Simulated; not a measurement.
# TaGe+ (septet): trial inputs and their diagnosis

2 inputs are run for TaGe+ (septet) as typed; the log has to tell whether the result can be used and what must change.

Method: the settings change from run to run; program: unnamed code, Gaussian basis.

21 further runs of the same task are left out: 4 for a known fault of the program, 5 that didn't finish, 12 set aside as unsound or not needed. Runs told in other sessions of the task aren't counted.

## Step 1: The system

The geometry is a PBE0/def2-TZVP stationary point (not a proven minimum) of the parent state, kept for this charge and spin. No spin-orbit coupling is included. Elements past krypton take def2 core potentials. The filled d shell of Ge may be among the frozen orbitals whatever the setting's name suggests.

2 atoms, charge 1, spin multiplicity 7.

Atoms are counted from 1 here; the program's logs count them from 0.

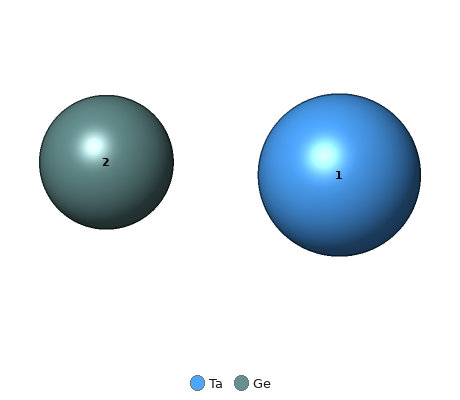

The geometry (tantalum blue, germanium teal); atoms are numbered from 1 in the order of the file.

As a file:

| atom | x (Å) | y (Å) | z (Å) |
| --- | --- | --- | --- |
| Ta1 | 0.0000 | 0.0000 | 0.0000 |
| Ge2 | 0.0000 | 0.0000 | 2.5044 |

## Step 2: Try 1

Input file in.yaml:

```yaml
crystal:
  periodic: [false, false, false]
  atoms:
    - {symbol: Ta, position_ang: [0.000000, 0.000000, 0.000000]}
    - {symbol: Ge, position_ang: [0.000000, 0.000000, 2.504400]}
basis:
  gaussian: {orbitals: def2-SVP}
total_charge: 1
magnetization: {spin_polarized: false, initial_magnetization: 6}
correlation: {method: sc_nevpt2, electrons: outside_noble_gas, active_space: {window: {electrons: 8, orbitals: 8}, places: [1, 2]}}
```

Command:

```console
$ dft run in.yaml --threads 1 --pin off --events-out ev --progress --plain --max-ram 2393MiB
```

Standard output:

```text
Error: invalid value for `correlation.active_space`: name one of window, places and ras
```

Run time: 0.03 s. Hardware: 1 thread of Intel Xeon 6975P-C, shared host.

Diagnosis: The run was refused. The active space is defined twice. To mend it, keep one definition.

## Step 3: Try 2

Input file in.yaml:

```yaml
crystal:
  periodic: [false, false, false]
  atoms:
    - {symbol: Ta, position_ang: [0.000000, 0.000000, 0.000000]}
    - {symbol: Ge, position_ang: [0.000000, 0.000000, 2.504400]}
basis:
  gaussian: {orbitals: def2-SVPD}
total_charge: 1
magnetization: {spin_polarized: false, initial_magnetization: 14}
correlation: {method: ccsd_t, electrons: outside_noble_gas, diis_vectors: 12}
```

Launched as before.

Standard output, shortened:

```text
Functional definition: HF
  name "HF"
  cite "Fock, Z. Phys. 61, 126 (1930) doi:10.1007/BF01340294"
  parent pbe
[...]
686 factors; integrals over basis functions are off by at most 3.9e-4 eV
[...]
mean field -57887.52799519 eV, -2127.3274162474 hartree, gradient 4.5e-7 eV, S^2 56.000000; 14 other end points of the search recorded, 0 dependent functions left out
[...]
determinant -57887.52799519 eV, -2127.3274162474 hartree, with singles and doubles -57894.30994512 eV, -2127.5766483105 hartree
determinant -57885.34290641 eV, -2127.2471157158 hartree, with singles and doubles -57892.29557940 eV, -2127.5026217358 hartree
determinant -57884.56525238 eV, -2127.2185374575 hartree, with singles and doubles -57891.21071868 eV, -2127.4627538395 hartree
determinant -57884.52637577 eV, -2127.2171087684 hartree, with singles and doubles -57891.16750926 eV, -2127.4611659227 hartree
determinant -57884.23252289 eV, -2127.2063098741 hartree, with singles and doubles -57890.92486154 eV, -2127.4522487833 hartree
reference -57887.52799519 eV, -2127.3274162474 hartree; 29, 15 occupied and 44, 58 virtual orbitals, 686 factors
second order -6.46852399 eV of doubles, -0.06107828 eV of singles
cycle   1  -6.78240434 eV  change   -4.5e-4 eV  update   9.4e-4
[...]
cycle   9  -6.78311582 eV  change   -3.9e-5 eV  update   4.9e-5
perturbative correction -0.13600609 eV, -0.0049981318 hartree
Total energy: -57894.44711710 eV, -2127.5816892877 hartree
```

Run time: 64 s. Hardware: 1 thread of Intel Xeon 6975P-C, shared host; peak memory 0.69 GiB.

Diagnosis: The run converged, which proves nothing about the input. Far too many unpaired electrons are asked for. Its energy belongs to the state of multiplicity 15, not to the septet that was meant. Cure: set initial_magnetization to that of the wanted state.

## Step 4: Summary

| try | level | ended | cause | time |
| --- | --- | --- | --- | --- |
| 1 | NEVPT2(8,8)/def2-SVP | refused | the active space is defined twice | 0.03 s |
| 2 | CCSD(T) on ROHF/def2-SVPD | converged | far too many unpaired electrons are asked for | 64 s |

1 refused, 1 converged. The input that converges on a wrong geometry or spin is the dangerous one: no error points at it, so geometry and ⟨S²⟩ have to be checked.
